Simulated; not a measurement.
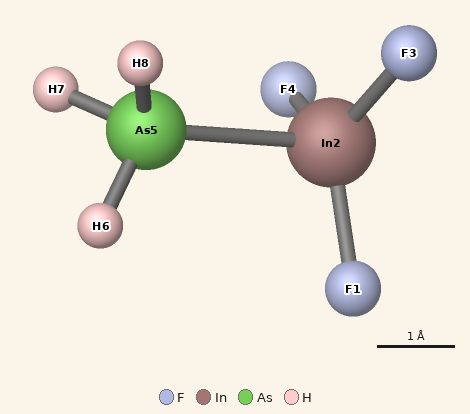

The input geometry (ball-and-stick view, seen at a tilt; atoms are numbered from 1 in the order of the input). Sticks mark near contacts. Bond lengths as drawn: As–H 1.50 Å, As–In 2.76 Å and F–In 1.94 Å.

Run report: InAsH3F3, molecular dynamics (part 1 of 3)

- system: InAsH3F3
- method: RKS BLYP/def2-SVP

The geometry comes from this level: PBE0-D4/def2-TZVP. Figures and captions count atoms from 1; the log counts them from 0 in places.

## Input
```yaml
crystal:
  periodic: [false, false, false]
  atoms:
    - {symbol: F, position_ang: [-0.052529, -1.864281, 1.895724]}
    - {symbol: In, position_ang: [0.835427, -1.280213, 0.268310]}
    - {symbol: F, position_ang: [2.580665, -0.439862, 0.435524]}
    - {symbol: F, position_ang: [0.443913, -2.240088, -1.376080]}
    - {symbol: As, position_ang: [-0.645656, 1.000200, -0.224143]}
    - {symbol: H, position_ang: [-1.740576, 1.364995, 0.737793]}
    - {symbol: H, position_ang: [-1.411117, 1.088479, -1.513904]}
    - {symbol: H, position_ang: [0.081972, 2.313470, -0.278924]}
basis:
  gaussian: {orbitals: def2-SVP}
hamiltonian: {xc: {name: BLYP}}
md: {timestep: 0.5 fs, n_steps: 50, ensemble: nvt_nose_hoover, temperature: 300, initial_velocities: maxwell_boltzmann, seed: 480}
```

Hardware: 4 threads of AMD EPYC, 23 GiB of memory available, shared host.

Run as:
```bash
dft run in.yaml --threads 4 --pin off --events-out ev --progress --plain --max-ram 10444MiB
```

## Log
```
Functional definition: BLYP
  name "BLYP"
  cite "Becke, Phys. Rev. A 38, 3098 (1988) doi:10.1103/PhysRevA.38.3098"
  cite "Lee, Yang & Parr, Phys. Rev. B 37, 785 (1988) doi:10.1103/PhysRevB.37.785"
  parameter beta = 0.0042
  parameter a = 0.04918
  parameter b = 0.132
  parameter c = 0.2533
  parameter d = 0.349
  exchange = b88_x(beta = beta)
  correlation = lyp_c(a = a, b = b, c = c, d = d)
1297 factors; their error is unknown
mean field evaluation 1: about -74192.7079 eV, gradient 7.3e1 eV
mean field evaluation 2: about -74077.9215 eV, gradient 2.6e2 eV
mean field evaluation 4: about -74201.3816 eV, gradient 8.1e0 eV
mean field evaluation 8: about -74201.5801 eV, gradient 9.7e-2 eV
mean field evaluation 16: about -74201.5096 eV, gradient 4.4e-5 eV
mean field -74201.50958654 eV, -2726.8551817156 hartree, gradient 4.4e-5 eV, S^2 0.000000; 0 other end points of the search recorded, 0 dependent functions left out
the calculation of the forces begins
reference -74201.50997121 eV, -2726.8551958520 hartree; 42, 42 occupied and 73, 73 virtual orbitals, 1297 factors
md step     0: t =     0.00 fs  T =   300.0 K  F+E_penalty+E_count = -74201.50958654 eV  E_kin = 0.232668 eV  conserved = -74201.27691854 eV  (26 SCF iters)
these checks for a lower state are left out or cut short: starts, cluster_reference, orbital_swaps, neighbouring_geometries, increment
1297 factors; their error is unknown
mean field -74201.51228336 eV, -2726.8552808219 hartree, gradient 2.0e-5 eV, S^2 0.000000; 0 other end points of the search recorded, 0 dependent functions left out
the calculation of the forces begins
reference -74201.51266820 eV, -2726.8552949646 hartree; 42, 42 occupied and 73, 73 virtual orbitals, 1297 factors
md step     1: t =     0.50 fs  T =   303.4 K  F+E_penalty+E_count = -74201.51228336 eV  E_kin = 0.235309 eV  conserved = -74201.27697435 eV  (29 SCF iters)
[... from here on the SCF iterations and repeated set-up lines of each step are left out, up to the last step ...]
md step     2: t =     1.00 fs  T =   305.3 K  F+E_penalty+E_count = -74201.51376328 eV  E_kin = 0.236740 eV  conserved = -74201.27702303 eV  (29 SCF iters)
md step     3: t =     1.50 fs  T =   304.6 K  F+E_penalty+E_count = -74201.51327497 eV  E_kin = 0.236219 eV  conserved = -74201.27705512 eV  (29 SCF iters)
md step     4: t =     2.00 fs  T =   300.8 K  F+E_penalty+E_count = -74201.51032663 eV  E_kin = 0.233261 eV  conserved = -74201.27706477 eV  (30 SCF iters)
md step     5: t =     2.50 fs  T =   293.6 K  F+E_penalty+E_count = -74201.50477781 eV  E_kin = 0.227726 eV  conserved = -74201.27705060 eV  (29 SCF iters)
md step     6: t =     3.00 fs  T =   283.5 K  F+E_penalty+E_count = -74201.49686285 eV  E_kin = 0.219846 eV  conserved = -74201.27701529 eV  (29 SCF iters)
md step     7: t =     3.50 fs  T =   271.0 K  F+E_penalty+E_count = -74201.48715072 eV  E_kin = 0.210185 eV  conserved = -74201.27696443 eV  (29 SCF iters)
md step     8: t =     4.00 fs  T =   257.3 K  F+E_penalty+E_count = -74201.47645733 eV  E_kin = 0.199552 eV  conserved = -74201.27690528 eV  (29 SCF iters)
md step     9: t =     4.50 fs  T =   243.5 K  F+E_penalty+E_count = -74201.46573058 eV  E_kin = 0.188887 eV  conserved = -74201.27684585 eV  (29 SCF iters)
md step    10: t =     5.00 fs  T =   231.0 K  F+E_penalty+E_count = -74201.45592673 eV  E_kin = 0.179141 eV  conserved = -74201.27679266 eV  (29 SCF iters)
md step    11: t =     5.50 fs  T =   220.7 K  F+E_penalty+E_count = -74201.44789891 eV  E_kin = 0.171159 eV  conserved = -74201.27675237 eV  (29 SCF iters)
md step    12: t =     6.00 fs  T =   213.5 K  F+E_penalty+E_count = -74201.44230058 eV  E_kin = 0.165594 eV  conserved = -74201.27672802 eV  (29 SCF iters)
md step    13: t =     6.50 fs  T =   210.0 K  F+E_penalty+E_count = -74201.43952294 eV  E_kin = 0.162832 eV  conserved = -74201.27672221 eV  (29 SCF iters)
md step    14: t =     7.00 fs  T =   210.1 K  F+E_penalty+E_count = -74201.43965811 eV  E_kin = 0.162967 eV  conserved = -74201.27673508 eV  (29 SCF iters)
md step    15: t =     7.50 fs  T =   213.8 K  F+E_penalty+E_count = -74201.44249694 eV  E_kin = 0.165791 eV  conserved = -74201.27676457 eV  (29 SCF iters)
md step    16: t =     8.00 fs  T =   220.3 K  F+E_penalty+E_count = -74201.44755982 eV  E_kin = 0.170829 eV  conserved = -74201.27680728 eV  (29 SCF iters)
md step    17: t =     8.50 fs  T =   228.7 K  F+E_penalty+E_count = -74201.45415668 eV  E_kin = 0.177396 eV  conserved = -74201.27685779 eV  (30 SCF iters)
md step    18: t =     9.00 fs  T =   238.1 K  F+E_penalty+E_count = -74201.46147567 eV  E_kin = 0.184688 eV  conserved = -74201.27690940 eV  (30 SCF iters)
md step    19: t =     9.50 fs  T =   247.4 K  F+E_penalty+E_count = -74201.46869189 eV  E_kin = 0.191886 eV  conserved = -74201.27695449 eV  (30 SCF iters)
md step    20: t =    10.00 fs  T =   255.7 K  F+E_penalty+E_count = -74201.47508654 eV  E_kin = 0.198278 eV  conserved = -74201.27698594 eV  (30 SCF iters)
md step    21: t =    10.50 fs  T =   262.2 K  F+E_penalty+E_count = -74201.48015927 eV  E_kin = 0.203370 eV  conserved = -74201.27699815 eV  (30 SCF iters)
md step    22: t =    11.00 fs  T =   266.9 K  F+E_penalty+E_count = -74201.48371544 eV  E_kin = 0.206969 eV  conserved = -74201.27698919 eV  (30 SCF iters)
md step    23: t =    11.50 fs  T =   269.8 K  F+E_penalty+E_count = -74201.48590273 eV  E_kin = 0.209222 eV  conserved = -74201.27695906 eV  (30 SCF iters)
md step    24: t =    12.00 fs  T =   271.5 K  F+E_penalty+E_count = -74201.48719086 eV  E_kin = 0.210592 eV  conserved = -74201.27691432 eV  (30 SCF iters)
md step    25: t =    12.50 fs  T =   273.0 K  F+E_penalty+E_count = -74201.48827471 eV  E_kin = 0.211763 eV  conserved = -74201.27686472 eV  (30 SCF iters)
md step    26: t =    13.00 fs  T =   275.3 K  F+E_penalty+E_count = -74201.48992122 eV  E_kin = 0.213492 eV  conserved = -74201.27682200 eV  (30 SCF iters)
md step    27: t =    13.50 fs  T =   279.1 K  F+E_penalty+E_count = -74201.49278551 eV  E_kin = 0.216421 eV  conserved = -74201.27679787 eV  (30 SCF iters)
md step    28: t =    14.00 fs  T =   284.8 K  F+E_penalty+E_count = -74201.49723547 eV  E_kin = 0.220911 eV  conserved = -74201.27679976 eV  (30 SCF iters)
md step    29: t =    14.50 fs  T =   292.6 K  F+E_penalty+E_count = -74201.50323390 eV  E_kin = 0.226923 eV  conserved = -74201.27682999 eV  (30 SCF iters)
md step    30: t =    15.00 fs  T =   301.7 K  F+E_penalty+E_count = -74201.51030699 eV  E_kin = 0.233987 eV  conserved = -74201.27688483 eV  (30 SCF iters)
md step    31: t =    15.50 fs  T =   311.1 K  F+E_penalty+E_count = -74201.51760927 eV  E_kin = 0.241267 eV  conserved = -74201.27695319 eV  (30 SCF iters)
md step    32: t =    16.00 fs  T =   319.4 K  F+E_penalty+E_count = -74201.52407757 eV  E_kin = 0.247714 eV  conserved = -74201.27702298 eV  (30 SCF iters)
md step    33: t =    16.50 fs  T =   325.2 K  F+E_penalty+E_count = -74201.52862448 eV  E_kin = 0.252250 eV  conserved = -74201.27708167 eV  (30 SCF iters)
md step    34: t =    17.00 fs  T =   327.5 K  F+E_penalty+E_count = -74201.53033446 eV  E_kin = 0.253970 eV  conserved = -74201.27711914 eV  (30 SCF iters)
md step    35: t =    17.50 fs  T =   325.3 K  F+E_penalty+E_count = -74201.52861919 eV  E_kin = 0.252290 eV  conserved = -74201.27713055 eV  (30 SCF iters)
md step    36: t =    18.00 fs  T =   318.5 K  F+E_penalty+E_count = -74201.52330220 eV  E_kin = 0.247033 eV  conserved = -74201.27711492 eV  (30 SCF iters)
md step    37: t =    18.50 fs  T =   307.4 K  F+E_penalty+E_count = -74201.51463144 eV  E_kin = 0.238444 eV  conserved = -74201.27707620 eV  (30 SCF iters)
md step    38: t =    19.00 fs  T =   292.9 K  F+E_penalty+E_count = -74201.50322237 eV  E_kin = 0.227131 eV  conserved = -74201.27702083 eV  (31 SCF iters)
md step    39: t =    19.50 fs  T =   275.9 K  F+E_penalty+E_count = -74201.48995647 eV  E_kin = 0.213967 eV  conserved = -74201.27695793 eV  (31 SCF iters)
md step    40: t =    20.00 fs  T =   257.8 K  F+E_penalty+E_count = -74201.47584966 eV  E_kin = 0.199962 eV  conserved = -74201.27689416 eV  (32 SCF iters)
md step    41: t =    20.50 fs  T =   240.0 K  F+E_penalty+E_count = -74201.46192564 eV  E_kin = 0.186131 eV  conserved = -74201.27683743 eV  (31 SCF iters)
md step    42: t =    21.00 fs  T =   223.6 K  F+E_penalty+E_count = -74201.44909432 eV  E_kin = 0.173379 eV  conserved = -74201.27679343 eV  (31 SCF iters)
md step    43: t =    21.50 fs  T =   209.4 K  F+E_penalty+E_count = -74201.43805819 eV  E_kin = 0.162406 eV  conserved = -74201.27676621 eV  (31 SCF iters)
md step    44: t =    22.00 fs  T =   198.1 K  F+E_penalty+E_count = -74201.42924794 eV  E_kin = 0.153640 eV  conserved = -74201.27675802 eV  (31 SCF iters)
md step    45: t =    22.50 fs  T =   189.8 K  F+E_penalty+E_count = -74201.42279084 eV  E_kin = 0.147209 eV  conserved = -74201.27676819 eV  (32 SCF iters)
md step    46: t =    23.00 fs  T =   184.3 K  F+E_penalty+E_count = -74201.41851658 eV  E_kin = 0.142946 eV  conserved = -74201.27679492 eV  (30 SCF iters)
md step    47: t =    23.50 fs  T =   181.1 K  F+E_penalty+E_count = -74201.41599356 eV  E_kin = 0.140425 eV  conserved = -74201.27683342 eV  (32 SCF iters)
md step    48: t =    24.00 fs  T =   179.3 K  F+E_penalty+E_count = -74201.41460123 eV  E_kin = 0.139030 eV  conserved = -74201.27687813 eV  (31 SCF iters)
md step    49: t =    24.50 fs  T =   178.0 K  F+E_penalty+E_count = -74201.41362636 eV  E_kin = 0.138057 eV  conserved = -74201.27692141 eV  (32 SCF iters)
these checks for a lower state are left out or cut short: starts, cluster_reference, orbital_swaps, neighbouring_geometries, increment
1297 factors; their error is unknown
mean field -74201.41238161 eV, -2726.8516095005 hartree, gradient 1.3e-5 eV, S^2 0.000000; 0 other end points of the search recorded, 0 dependent functions left out
the calculation of the forces begins
reference -74201.41276652 eV, -2726.8516236454 hartree; 42, 42 occupied and 73, 73 virtual orbitals, 1297 factors
1297 factors; their error is unknown
mean field evaluation 416: about -74198.7034 eV, gradient 3.0e1 eV
mean field -74201.41238161 eV, -2726.8516095005 hartree, gradient 1.3e-5 eV, S^2 0.000000; 1 other end points of the search recorded, 0 dependent functions left out
the calculation of the forces begins
reference -74201.41276652 eV, -2726.8516236454 hartree; 42, 42 occupied and 73, 73 virtual orbitals, 1297 factors
md step    50: t =    25.00 fs  T =   176.4 K  F+E_penalty+E_count = -74201.41238161 eV  E_kin = 0.136825 eV  conserved = -74201.27695531 eV  (30 SCF iters)
```

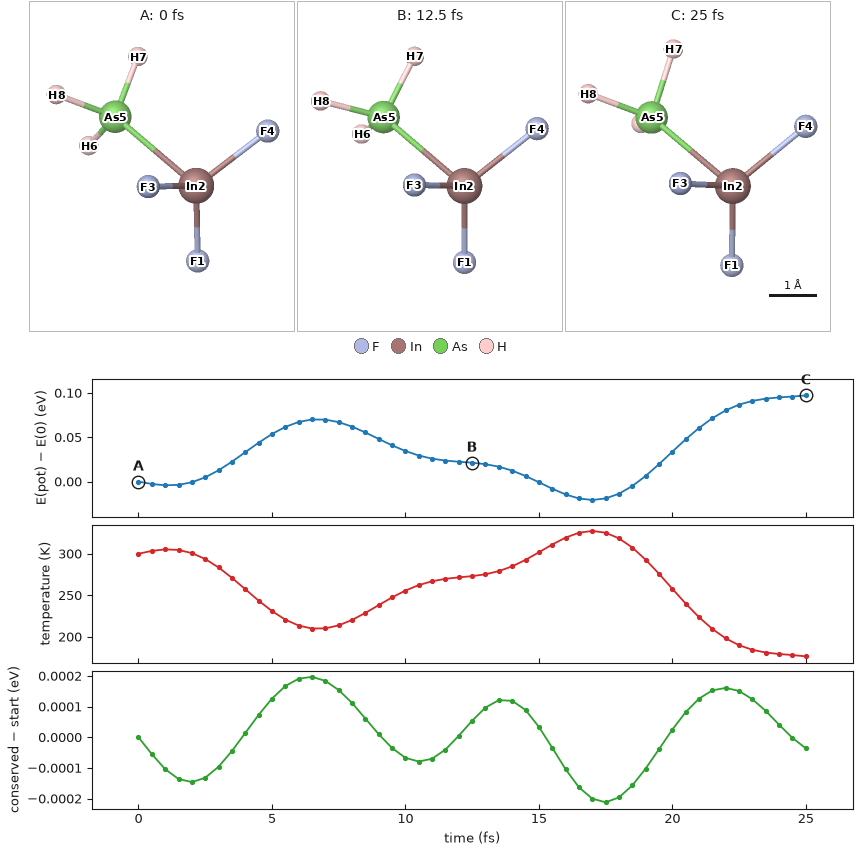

Frames of the molecular dynamics (ball-and-stick, seen at a tilt) above the curves, on which the letters mark them. The trajectory kept here has 51 frames over 25 fs. The temperature starts at 300 K, ranges from 176 to 327 K and averages 259 K over the second half. The potential energy ends 0.097 eV above its first value. The conserved quantity stays within 0.00041 eV. After an unweighted best fit of the last frame on the first, the root-mean-square displacement is 0.25 Å.

```
Total energy: -74201.41276652 eV, -2726.8516236454 hartree
Atom 0 at    -0.049370    -1.862070     2.005216 Å, force     0.275524     0.122697    -0.599717 eV/Å
Atom 1 at     0.812114    -1.289539     0.272540 Å, force     0.626021    -0.661285     0.043539 eV/Å
Atom 2 at     2.594195    -0.328892     0.395083 Å, force    -0.649761    -0.387175    -0.055969 eV/Å
Atom 3 at     0.438860    -2.238323    -1.487143 Å, force     0.130322     0.392439     0.816270 eV/Å
Atom 4 at    -0.614145     0.985242    -0.210516 Å, force    -0.378609     0.940117    -1.074716 eV/Å
Atom 5 at    -2.062454     1.239225     0.216793 Å, force     0.119554     0.107631     0.087464 eV/Å
Atom 6 at    -0.873290     1.123992    -1.732073 Å, force    -0.061312    -0.375734     0.272445 eV/Å
Atom 7 at    -0.039824     2.411356    -0.242614 Å, force    -0.061738    -0.138689     0.510683 eV/Å
Dipole moment:    -0.689867     0.951795    -0.197398 e Å
```

## Trajectory as extended XYZ (Å, eV, eV/Å), 51 frames, from step=0 to step=50
```
8
Properties=species:S:1:pos:R:3:forces:R:3 step=0 time_fs=0.0 energy=-74201.50959 temperature=300.0
F    -0.0525   -1.8643    1.8957   -0.4368  -0.2916   0.8048
In    0.8354   -1.2802    0.2683    0.0543  -0.0801   0.0179
F     2.5807   -0.4399    0.4355    0.8601   0.4079   0.0831
F     0.4439   -2.2401   -1.3761   -0.1906  -0.4769  -0.8107
As   -0.6457    1.0002   -0.2241    0.1399  -0.2215   0.0483
H    -1.7406    1.3650    0.7378   -0.3233   0.1642   0.2275
H    -1.4111    1.0885   -1.5139   -0.2402   0.0943  -0.3413
H     0.0820    2.3135   -0.2789    0.1365   0.4037  -0.0297
8
Properties=species:S:1:pos:R:3:forces:R:3 step=1 time_fs=0.5 energy=-74201.51228 temperature=303.4
F    -0.0514   -1.8634    1.8960   -0.4468  -0.3030   0.8257
In    0.8348   -1.2803    0.2686    0.0652  -0.0842  -0.0184
F     2.5796   -0.4382    0.4346    0.8570   0.4048   0.0811
F     0.4440   -2.2397   -1.3778   -0.1853  -0.4603  -0.7848
As   -0.6447    0.9997   -0.2240    0.0706  -0.1539   0.1116
H    -1.7497    1.3684    0.7339   -0.2542   0.1213   0.1488
H    -1.4034    1.0711   -1.5220   -0.2028   0.1310  -0.2951
H     0.0834    2.3172   -0.2632    0.0962   0.3443  -0.0689
8
Properties=species:S:1:pos:R:3:forces:R:3 step=2 time_fs=1.0 energy=-74201.51376 temperature=305.3
F    -0.0504   -1.8626    1.8963   -0.4553  -0.3133   0.8440
In    0.8342   -1.2803    0.2688    0.0773  -0.0898  -0.0542
F     2.5787   -0.4365    0.4338    0.8509   0.4004   0.0789
F     0.4440   -2.2395   -1.3796   -0.1795  -0.4422  -0.7564
As   -0.6438    0.9991   -0.2238   -0.0100  -0.0686   0.1641
H    -1.7595    1.3721    0.7304   -0.1751   0.0758   0.0638
H    -1.3962    1.0540   -1.5309   -0.1569   0.1673  -0.2320
H     0.0850    2.3218   -0.2477    0.0487   0.2705  -0.1081
8
Properties=species:S:1:pos:R:3:forces:R:3 step=3 time_fs=1.5 energy=-74201.51328 temperature=304.6
F    -0.0494   -1.8617    1.8968   -0.4624  -0.3224   0.8594
In    0.8336   -1.2803    0.2690    0.0903  -0.0970  -0.0895
F     2.5779   -0.4347    0.4329    0.8419   0.3947   0.0763
F     0.4441   -2.2392   -1.3816   -0.1732  -0.4228  -0.7256
As   -0.6429    0.9986   -0.2236   -0.0974   0.0284   0.2052
H    -1.7697    1.3759    0.7270   -0.0906   0.0293  -0.0229
H    -1.3894    1.0373   -1.5402   -0.1051   0.2036  -0.1556
H     0.0868    2.3270   -0.2325   -0.0034   0.1863  -0.1473
```

Cost: the run behind this (8 atoms in its input) took 47 s on 4 threads of AMD EPYC 7B13. The machine was shared, and the program was a development build.
